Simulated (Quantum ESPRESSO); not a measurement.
# Counting the atoms in a cell of BaAl₄

BaAl₄ (space group I4/mmm, No. 139), with a = 4.503 Å and c = 11.240 Å. Cell and atoms were relaxed with PBE with D3(BJ) dispersion in Quantum ESPRESSO.

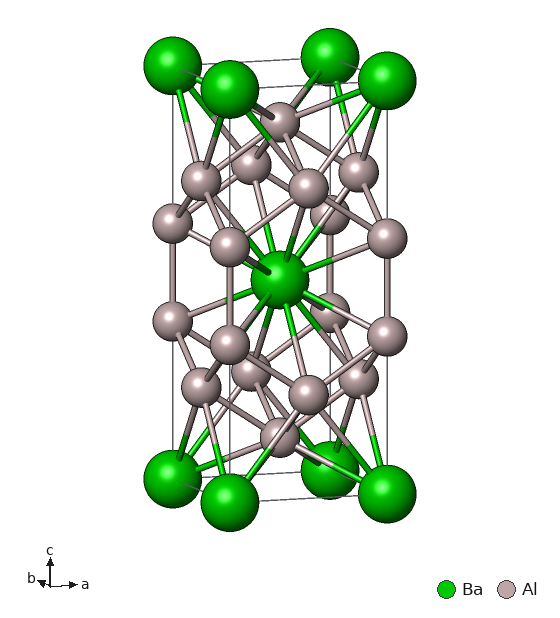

An atom on a face belongs half to this cell, one on an edge a quarter and one at a corner an eighth, since the neighbouring cells share it. That gives:

| element | place | drawn | share of each | atoms |
| --- | --- | --- | --- | --- |
| Ba | at a corner | 8 | 1/8 | 1 |
| Ba | inside | 1 | 1 | 1 |
| Al | on an edge | 8 | 1/4 | 2 |
| Al | on a face | 8 | 1/2 | 4 |
| Al | inside | 2 | 1 | 2 |

So the cell holds 2 Ba and 8 Al, which is two formula units of BaAl₄.

Its volume is 227.92 Å³ and the atoms in it weigh 490.51 u, so the density is 490.51 × 1.6605 / 227.92 = 3.57 g/cm³.

Measured cost: 5.9 min on 4 MPI ranks of Arm Neoverse V1, shared host (Quantum ESPRESSO's pw.x, cell relaxation, PBE+D3(BJ), BaAl4, 5 atoms, k-mesh 8×8×8, cutoff 612.3 eV).

[This study's Quantum ESPRESSO runs used version 7.5.]
